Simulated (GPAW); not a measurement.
# MgTe (Fm-3m): G0W0 on several meshes in GPAW

Wanted: mesh dependence and cost of G0W0 for MgTe (Fm-3m).

Calculated with GPAW 26.7.0; LDA and many-body steps on it, plane waves.

## Step 1: The starting structure

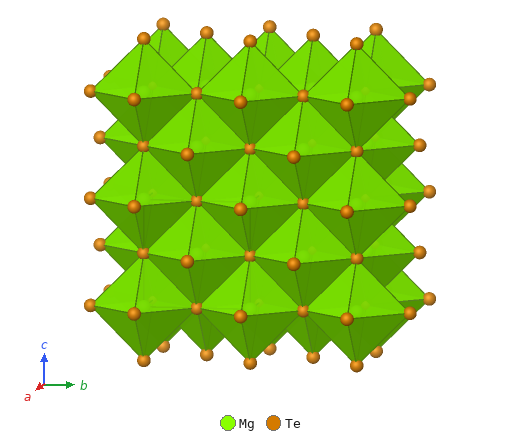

The starting structure, seen slightly off an axis (magnesium green, tellurium orange). 1×2×2 cells are drawn. This picture shows the conventional cell, with its axes. Some periodic images of atoms are drawn too.

Structure file:

```xyz
2
Lattice="0.0000 2.9724 2.9724 2.9724 0.0000 2.9724 2.9724 2.9724 0.0000" Properties=species:S:1:pos:R:3 pbc="T T T"
Mg    0.0000    0.0000    0.0000
Te    2.9724    2.9724    2.9724
```

The cell and positions are those that the Materials Project relaxed with its own functionals (PBE, PBE+U or r2SCAN), kept fixed. This is not the form that MgTe usually takes at ambient conditions. Spin-orbit coupling is left out unless a step names it.

## Step 2: Empty states on the mesh, 4×4×4 mesh, 481 bands

This step: GPAW 26.7.0; DFT, LDA, plane waves, PAW.

The sums over transitions need many empty states on a uniform mesh; this step solves for them.

run.py reads:

```python
import json
import numpy as np
from gpaw.mpi import world
from gpaw import GPAW

calc = GPAW('gs.gpw').fixed_density(kpts={'size': (4, 4, 4), 'gamma': True},
    parallel={'domain': 1, 'band': 1},
    txt='nscf.txt')
calc.diagonalize_full_hamiltonian(nbands=481)
calc.write('full.gpw', mode='all')
res = {}
kpts = calc.get_ibz_k_points()
res['kpts'] = kpts
res['eigenvalues'] = [calc.get_eigenvalues(kpt=k) for k in range(len(kpts))]
res['n_electrons'] = calc.get_number_of_electrons()

if world.rank == 0:
    with open('result.json', 'w') as f:
        json.dump(res, f, default=lambda x: x.tolist())
```

Started as:

```
mpirun -n 4 gpaw python run.py
```

Numbers of over 12 decimals in the logs are rounded to 6 here.

The program printed:

```text
Diagonalizing LCAO Hamiltonian
Converting LCAO to pw mode
convergence criteria:
- Maximum integral of absolute [eigenst]ate change: 4e-08 eV^2 / valence electron
maximum number of iterations: 100

SCF iterations
|iter     |     time |      energy | eigst |  dens |
|iter:   1|  |             | +0.69 |       |
|iter:   2|  |             | +0.22 |       |
|iter:   3|  |             | -0.93 |       |
[...]
|iter:   7|  |             | -5.46 |       |
|iter:   8|  |             | -6.75 |       |
|iter:   9|  |             | -7.46c|       |
SCF steps: 9
  __  _  _
 | _ |_)|_||  |
 |__||  | ||/\| - 26.7.0

Input parameters:
  mode=PW(ecut=450.000000),
  convergence={'density': 1e-06, 'bands': -3},
  gpts=array([21, 21, 21]),
  kpts=MonkhorstPack(size=(4, 4, 4), gamma=True),
  maxiter=100,
  nbands=15,
  occupations=Occupations(name='fermi-dirac', width=0.001, fixmagmom=False),
  parallel={'domain': 1, 'band': 1},
  xc=XC(name='LDA')
Matrix size: 1139x1139
# Writing to full.gpw (mode='all')
  [... matrices ...]

timing:  # [seconds]
  Total: 4.987  # ━━━━━━━━━━━━━━━━━━━━━━━━━━━━━━━━━━━━━━━━━━━━━━━━━━━━━━━━━━━
```

The job ended after 9.1 s (4 MPI ranks of Arm Neoverse V1, shared host; peak memory 1.1 GiB).

This step gave:

- gap: 0.3595 eV
- k of the valence top: 0, 0, 0
- k of the conduction bottom: 0.5, 0.5, 0
- least direct gap: 2.022 eV
- k points computed: 8
- lowest point of the top converged band, above the valence top: 234.9908 eV

On this mesh the gap is 0.360 eV.

## Step 3: 4×4×4

G0W0 replaces the xc potential by the self-energy, built once from these orbitals. Only a window of levels is corrected, while the sums run over the empty bands that the input names.

This step: G0W0 on LDA, plane waves, PAW.

run.py reads:

```python
import json
import numpy as np
from gpaw.mpi import world
from gpaw.response.g0w0 import G0W0

gw = G0W0('full.gpw',
    filename='gw',
    kpts=[0, 5],
    bands=(6, 10),
    ecut=75,
    nbands=77,
    integrate_gamma='WS',
    ppa=True)
gw.calculate()
res = {mode: {k: v for k, v in r.items() if k != 'sigma_eskwn'}
       for mode, r in gw.all_results.items()}

if world.rank == 0:
    with open('result.json', 'w') as f:
        json.dump(res, f, default=lambda x: x.tolist())
```

Started as:

```
mpirun -n 4 gpaw python run.py
```

The program printed:

```text
Using integrator: PointIntegrator
FrequencyGridDescriptor(from 0.000+0.000j to 0.000+27.211j eV, 2 points)
Nonperiodic BCs:  [False False False]
Using integrator: PointIntegrator
FrequencyGridDescriptor(from 0.000+0.000j to 0.000+27.211j eV, 2 points)
Nonperiodic BCs:  [False False False]
  ___  _ _ _
 |   || | | |
 | | || | | |
 |__ ||_____|
 |___|

BZ k-points: Symmetries present (total): 48

  [... matrices ...]
64 k-points: 4 x 4 x 4 Monkhorst-Pack grid + [1/8,1/8,1/8]
8 k-points in the irreducible part of the Brillouin zone
       k-points in crystal coordinates                weights
   0:     0.00000000    0.00000000    0.00000000          1/64
   1:     0.25000000    0.25000000    0.00000000          6/64
   2:     0.25000000    0.25000000    0.25000000          8/64
   3:     0.50000000    0.25000000   -0.25000000          6/64
   4:     0.50000000    0.25000000    0.25000000         12/64
   5:     0.50000000    0.50000000    0.00000000          3/64
   6:     0.50000000    0.50000000    0.25000000         24/64
   7:     0.50000000    0.50000000    0.50000000          4/64

Distributing spins, k-points and bands (1 x 2 x 4) over 4 processes
Number of blocks: 1

Quasi particle states:
k-points (IBZ indices): [0, 5]
Band range: (6, 10)
  [... matrices ...]
Computational parameters:
Plane wave cut-off: 75 eV
Number of bands: 77
Coulomb cutoff: None
Broadening: 0.1 eV

fxc modes: GW
Kernel: RPA
Using Godby-Needs plasmon-pole approximation:
  Fitting energy: i*E0, E0 = 1.000 Hartree
Summing all q:

Calculating screened Coulomb potential
No Coulomb truncation
FrequencyGridDescriptor(from 0.000+0.000j to 0.000+27.211j eV, 2 points)
Removing empty qpoint cache files...

Calculating chi0 body with:
    Ground state adapter containing:
    Number of spins: 1
    Number of kpoints: 64
    Number of irreducible kpoints: 8
    Number of completely occupied states: 8
    Number of partially occupied states: 8
    Occupied states memory: 1.130493 M / cpu

    Linear response parametrization:
    q_c: [0.0, 0.0, 0.0]
    Number of frequency points: 2
    Planewave cutoff: 75.0
    Number of bands: 77
    Number of planewaves: 65
    Broadening (eta): 1e-06
    comm.size: 4
    kncomm.size: 4
    blockcomm.size: 1

    Memory estimate of potentially large arrays:
        chi0_wGG: 0.128937 M / cpu
Integrating chi0 body.

Symmetries of q_c:
    Direct symmetries (Uq -> q): 48
    Indirect symmetries (TUq -> q): 0
In total 48 allowed symmetries.

  [... matrices ...]
8 groups of equivalent kpoints. 87.5% reduction.

Integral kind: response function
Integrating chi0 head and wings.

Symmetries of q_c:
    Direct symmetries (Uq -> q): 48
    Indirect symmetries (TUq -> q): 0
In total 48 allowed symmetries.

  [... matrices ...]
8 groups of equivalent kpoints. 87.5% reduction.

Integral kind: response function wings

Calculating chi0 body with:
    Ground state adapter containing:
    Number of spins: 1
    Number of kpoints: 64
    Number of irreducible kpoints: 8
    Number of completely occupied states: 8
    Number of partially occupied states: 8
    Occupied states memory: 1.130493 M / cpu

    Linear response parametrization:
[... the further q-points ...]

Results:
f:      Occupation numbers
eps:     KS-eigenvalues [eV]
vxc:     KS vxc [eV]
exx:     Exact exchange [eV]
sigma:   Self-energies [eV]
dsigma:  Self-energy derivatives
Z:       Renormalization factors
qp:      QP-energies [eV]

k-point 0 (0): (0.000, 0.000, 0.000)                GW
band       f     eps     vxc     exx   sigma  dsigma       Z      qp
                                                                   GW
   6   1.000   4.553 -14.306 -15.961   1.418  -0.272   0.786   4.366
   7   1.000   4.553 -14.306 -15.961   1.418  -0.272   0.786   4.366
   8   0.000   6.574 -13.272  -8.621  -3.562  -0.248   0.801   7.447
   9   0.000  10.614  -9.320  -4.623  -4.252  -0.265   0.790  10.965

k-point 1 (5): (0.500, 0.500, 0.000)                GW
band       f     eps     vxc     exx   sigma  dsigma       Z      qp
                                                                   GW
   6   1.000   2.744 -12.778 -15.104   1.834  -0.291   0.774   2.364
   7   1.000   2.744 -12.778 -15.104   1.834  -0.291   0.774   2.364
   8   0.000   4.912 -10.720  -6.993  -3.149  -0.256   0.796   5.372
   9   0.000   7.660  -8.495  -4.418  -3.784  -0.245   0.803   7.896
```

The job ended after 17 s (4 MPI ranks; peak memory 1.1 GiB; 66 s of CPU time).

This step gave:

* G0W0 gap on the points computed: 1.006 eV
* least direct G0W0 gap on the computed points: 3.009 eV
* Z at the valence top: 0.7864
* Z at the conduction bottom: 0.7960
* starting gap on the mesh: 0.3595 eV
* k of the valence top: 0, 0, 0
* k of the conduction bottom: 0.5, 0.5, 0

The gap on the mesh goes from 0.36 eV to 1.01 eV, a correction of +0.65 eV.

## Step 4: Empty states on the mesh, 6×6×6 mesh, 87 bands

This step: DFT, LDA, plane waves, PAW.

run.py reads:

```python
import json
import numpy as np
from gpaw.mpi import world
from gpaw import GPAW

calc = GPAW('gs.gpw').fixed_density(kpts={'size': (6, 6, 6), 'gamma': True},
    parallel={'domain': 1, 'band': 1},
    txt='nscf.txt')
calc.diagonalize_full_hamiltonian(nbands=87)
calc.write('full.gpw', mode='all')
res = {}
kpts = calc.get_ibz_k_points()
res['kpts'] = kpts
res['eigenvalues'] = [calc.get_eigenvalues(kpt=k) for k in range(len(kpts))]
res['n_electrons'] = calc.get_number_of_electrons()

if world.rank == 0:
    with open('result.json', 'w') as f:
        json.dump(res, f, default=lambda x: x.tolist())
```

Started as:

```
mpirun -n 4 gpaw python run.py
```

The program printed:

```text
Diagonalizing LCAO Hamiltonian
Converting LCAO to pw mode
convergence criteria:
- Maximum integral of absolute [eigenst]ate change: 4e-08 eV^2 / valence electron
maximum number of iterations: 100

SCF iterations
|iter     |     time |      energy | eigst |  dens |
|iter:   1|  |             | +0.70 |       |
|iter:   2|  |             | +0.16 |       |
|iter:   3|  |             | -1.10 |       |
[...]
|iter:   7|  |             | -5.95 |       |
|iter:   8|  |             | -7.21 |       |
|iter:   9|  |             | -7.87c|       |
SCF steps: 9
  __  _  _
 | _ |_)|_||  |
 |__||  | ||/\| - 26.7.0

Input parameters:
  mode=PW(ecut=450.000000),
  convergence={'density': 1e-06, 'bands': -3},
  gpts=array([21, 21, 21]),
  kpts=MonkhorstPack(size=(6, 6, 6), gamma=True),
  maxiter=100,
  nbands=15,
  occupations=Occupations(name='fermi-dirac', width=0.001, fixmagmom=False),
  parallel={'domain': 1, 'band': 1},
  xc=XC(name='LDA')
Matrix size: 1154x1154
# Writing to full.gpw (mode='all')
  [... matrices ...]

timing:  # [seconds]
  Total: 8.613  # ━━━━━━━━━━━━━━━━━━━━━━━━━━━━━━━━━━━━━━━━━━━━━━━━━━━━━━━━━━━
```

Run time: 14 s. Hardware: 4 MPI ranks; peak memory 1.1 GiB; 54 s of CPU time.

Numbers from this step:

```yaml
gap: 0.3595 eV
k_of_the_valence_top: 0, 0, 0
k_of_the_conduction_bottom: 0.5, 0.5, 0
least_direct_gap: 2.022 eV
k_points_computed: 16
lowest_point_of_the_top_converged_band_above_the_valence_top: 65.5471 eV
```

On this mesh the gap is 0.360 eV.

## Step 5: 6×6×6

This step: G0W0 on LDA, plane waves, PAW.

run.py reads:

```python
import json
import numpy as np
from gpaw.mpi import world
from gpaw.response.g0w0 import G0W0

gw = G0W0('full.gpw',
    filename='gw',
    kpts=[0, 12],
    bands=(6, 10),
    ecut=75,
    nbands=77,
    integrate_gamma='WS',
    ppa=True)
gw.calculate()
res = {mode: {k: v for k, v in r.items() if k != 'sigma_eskwn'}
       for mode, r in gw.all_results.items()}

if world.rank == 0:
    with open('result.json', 'w') as f:
        json.dump(res, f, default=lambda x: x.tolist())
```

Started as:

```
mpirun -n 4 gpaw python run.py
```

The program printed:

```text
Using integrator: PointIntegrator
FrequencyGridDescriptor(from 0.000+0.000j to 0.000+27.211j eV, 2 points)
Nonperiodic BCs:  [False False False]
Using integrator: PointIntegrator
FrequencyGridDescriptor(from 0.000+0.000j to 0.000+27.211j eV, 2 points)
Nonperiodic BCs:  [False False False]
  ___  _ _ _
 |   || | | |
 | | || | | |
 |__ ||_____|
 |___|

BZ k-points: Symmetries present (total): 48

  [... matrices ...]
216 k-points: 6 x 6 x 6 Monkhorst-Pack grid + [1/12,1/12,1/12]
16 k-points in the irreducible part of the Brillouin zone
       k-points in crystal coordinates                weights
   0:     0.00000000    0.00000000    0.00000000          1/216
   1:     0.16666667    0.16666667    0.00000000          6/216
   2:     0.16666667    0.16666667    0.16666667          8/216
[...]
9:     0.50000000    0.33333333   -0.16666667         12/216
          ...
  15:     0.50000000    0.50000000    0.50000000          4/216

Distributing spins, k-points and bands (1 x 2 x 4) over 4 processes
Number of blocks: 1

Quasi particle states:
k-points (IBZ indices): [0, 12]
Band range: (6, 10)
  [... matrices ...]
Computational parameters:
Plane wave cut-off: 75 eV
Number of bands: 77
Coulomb cutoff: None
Broadening: 0.1 eV

fxc modes: GW
Kernel: RPA
Using Godby-Needs plasmon-pole approximation:
  Fitting energy: i*E0, E0 = 1.000 Hartree
Summing all q:

Calculating screened Coulomb potential
No Coulomb truncation
FrequencyGridDescriptor(from 0.000+0.000j to 0.000+27.211j eV, 2 points)
Removing empty qpoint cache files...

Calculating chi0 body with:
    Ground state adapter containing:
    Number of spins: 1
    Number of kpoints: 216
    Number of irreducible kpoints: 16
    Number of completely occupied states: 8
[...]
q_c: [1.3877787807814457e-17, 1.3877787807814457e-17, 1.3877787807814457e-17]
    Number of frequency points: 2
    Planewave cutoff: 75.0
    Number of bands: 77
    Number of planewaves: 65
    Broadening (eta): 1e-06
    comm.size: 4
    kncomm.size: 4
    blockcomm.size: 1

    Memory estimate of potentially large arrays:
        chi0_wGG: 0.128937 M / cpu
Integrating chi0 body.

Symmetries of q_c:
    Direct symmetries (Uq -> q): 48
    Indirect symmetries (TUq -> q): 0
In total 48 allowed symmetries.

  [... matrices ...]
16 groups of equivalent kpoints. 92.592593% reduction.

Integral kind: response function
Integrating chi0 head and wings.

Symmetries of q_c:
    Direct symmetries (Uq -> q): 48
    Indirect symmetries (TUq -> q): 0
In total 48 allowed symmetries.

  [... matrices ...]
16 groups of equivalent kpoints. 92.592593% reduction.

Integral kind: response function wings

Calculating chi0 body with:
    Ground state adapter containing:
    Number of spins: 1
    Number of kpoints: 216
    Number of irreducible kpoints: 16
    Number of completely occupied states: 8
    Number of partially occupied states: 8
[... the further q-points ...]

Results:
f:      Occupation numbers
eps:     KS-eigenvalues [eV]
vxc:     KS vxc [eV]
exx:     Exact exchange [eV]
sigma:   Self-energies [eV]
dsigma:  Self-energy derivatives
Z:       Renormalization factors
qp:      QP-energies [eV]

k-point 0 (0): (0.000, 0.000, 0.000)                GW
band       f     eps     vxc     exx   sigma  dsigma       Z      qp
                                                                   GW
   6   1.000   4.553 -14.306 -15.801   1.290  -0.274   0.785   4.392
   7   1.000   4.553 -14.306 -15.801   1.290  -0.274   0.785   4.392
   8   0.000   6.574 -13.272  -8.839  -3.369  -0.248   0.801   7.427
[...]
k-point 1 (12): (0.500, 0.500, 0.000)                GW
band       f     eps     vxc     exx   sigma  dsigma       Z      qp
                                                                   GW
[...]
8   0.000   4.912 -10.720  -7.159  -3.007  -0.257   0.795   5.352
   9   0.000   7.660  -8.495  -4.499  -3.716  -0.246   0.802   7.885
```

Run time: 68 s. Hardware: 4 MPI ranks; peak memory 1.2 GiB.

Numbers from this step:

```yaml
g0w0_gap_on_the_points_computed: 0.9600 eV
least_direct_g0w0_gap_on_the_computed_points: 2.971 eV
z_at_the_valence_top: 0.7849
z_at_the_conduction_bottom: 0.7953
starting_gap_on_the_mesh: 0.3595 eV
k_of_the_valence_top: 0, 0, 0
k_of_the_conduction_bottom: 0.5, 0.5, 0
```

Against G0W0 in GPAW (4×4×4 mesh, 77 bands, screening to 75 eV, Godby-Needs plasmon pole), the gap moves by −0.046 eV.

## Step 6: The runs together

Times are wall times on 4 MPI ranks of Arm Neoverse V1, shared host, good to a factor of about two.

```tsv
run	mesh	bands	screening cutoff (eV)	DFT gap (eV)	gap on the mesh (eV)	direct (eV)	time
4×4×4	4×4×4	77	75	0.360	1.006	3.009	17 s
6×6×6	6×6×6	77	75	0.360	0.960	2.971	68 s
```

## Step 7: Summary of results

```
4×4×4        : 1.006 eV
6×6×6        : 0.960 eV
known limits : not at the basis limit; no spin-orbit coupling; coarse k mesh
```

**Reading.** 6×6×6: −0.046 eV against 4×4×4. Bands and cutoff are finite, so the gap is not at the basis limit. The miss can reach some tenths of an eV and take either sign; the mesh is an error of its own. These stock PAW sets were not made for GW; the filled d or f shell of Te lies in the frozen core, which bears on start and correction. In the G0W0 runs levels were corrected at 2 k points alone, so a gap called «on the mesh» is the least over those, and an edge elsewhere would be missed. The 4×4×4 mesh is coarse for this cell, which bears on the long-range parts of exchange and screening. The many-body steps are scalar-relativistic: spin-orbit coupling is not in them.

[Paths, hosts, dates, memory and timing lines, banners, echoed tables and standing remarks are left out of the program output.]

[Logs are printed without paths, hosts, clocks, repeated set-up lines and the standing remarks that a program may print on its own settings, such as how far it seeks lower states.]

[Runs of the session that timed out or met a known fault of the program may be left out.]

[Hosts, paths, dates, database ids (printed as entryN), source tags and the programs' standing remarks are cut or masked in the printed files.]
